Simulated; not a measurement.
# O vacancy in Sc₂Si₂O₇: how the atoms around it move

An O vacancy in Sc₂Si₂O₇, a crystal with space group C2/m: charge state +1, in a supercell of 87 atoms whose total spin moment was set to 1 μB. The atoms were relaxed with PBEsol.

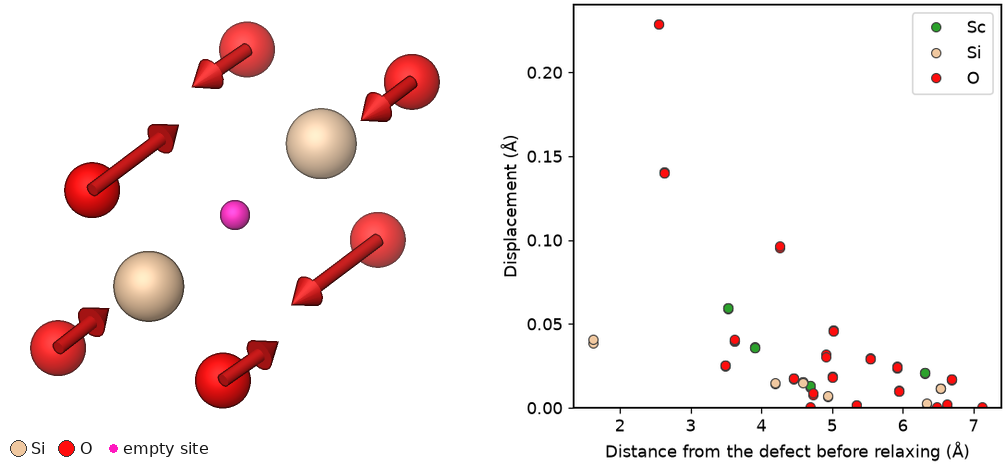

Left: the surroundings of the defect before relaxing, with arrows 7 times as long as the displacements. Right: how far each atom moves.

The nearest neighbours of the empty site are two Si. Their distance from it shrinks from 1.62 to 1.58 Å on average. The largest displacement is 0.23 Å; beyond 4.7 Å, half the shortest distance between a defect and its periodic image, no atom moves by more than 0.05 Å.

Run time: 4.2 min on 4 threads of Arm Neoverse V2, shared host (relaxation of atoms, PBEsol, spin-polarised, Sc16Si16O55, 87 atoms, charge +1, k-mesh 1×1×1, cutoff 420 eV).
